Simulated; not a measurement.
# Infrared lines of ZnInGaO₄

ZnInGaO₄, trigonal, space group R3m (No. 160), a = 3.315 Å and c = 25.754 Å. Zone-centre modes computed with PBEsol by linear response (a plane-wave cutoff of 420 eV and 9 × 9 × 9 k-points), at the computed lattice constants. Each line is drawn with a width of 6 cm⁻¹, chosen for the plot; the lines are those of transverse modes, and the longitudinal ones of polar modes lie higher.

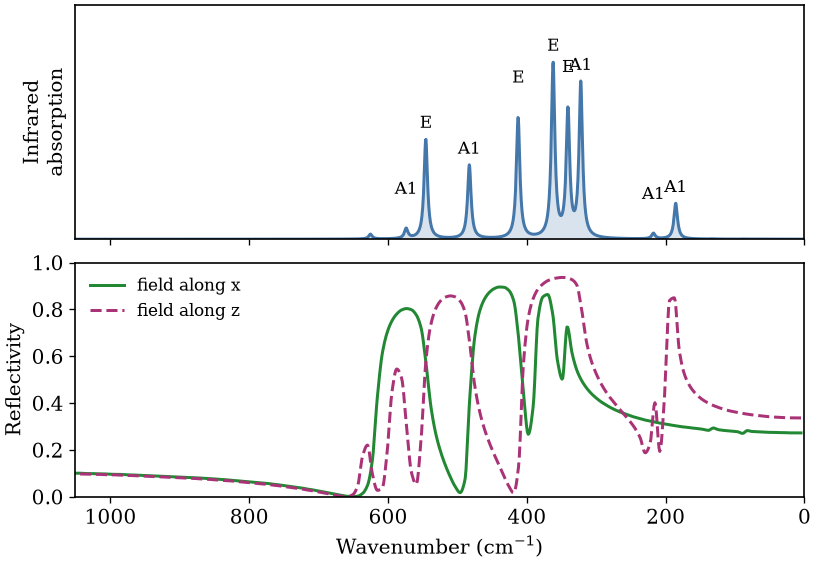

## Questions

1. At which wavenumber is the strongest infrared line?
2. How many lines does the infrared spectrum show, counting those above 3 % of the strongest?

## Answers

1. 362.2 cm⁻¹.
2. Nine, although there are 18 optical modes at the zone centre.

With the field along x more than 80 % of the light is reflected from about 365 to 380 cm⁻¹, from about 415 to 465 cm⁻¹ and from about 570 to 580 cm⁻¹: reststrahlen bands. The reflectivity treats each mode as an oscillator whose damping is assumed to be 2 % of its frequency.

The run says nothing on whether this crystal structure is the stable one.

Run time: 12 min on 4 threads of Intel Xeon Platinum 8488C (Sapphire Rapids), shared host (DFPT phonons, PBEsol, ZnInGaO4, 7 atoms, k-mesh 9×9×9, cutoff 420 eV).
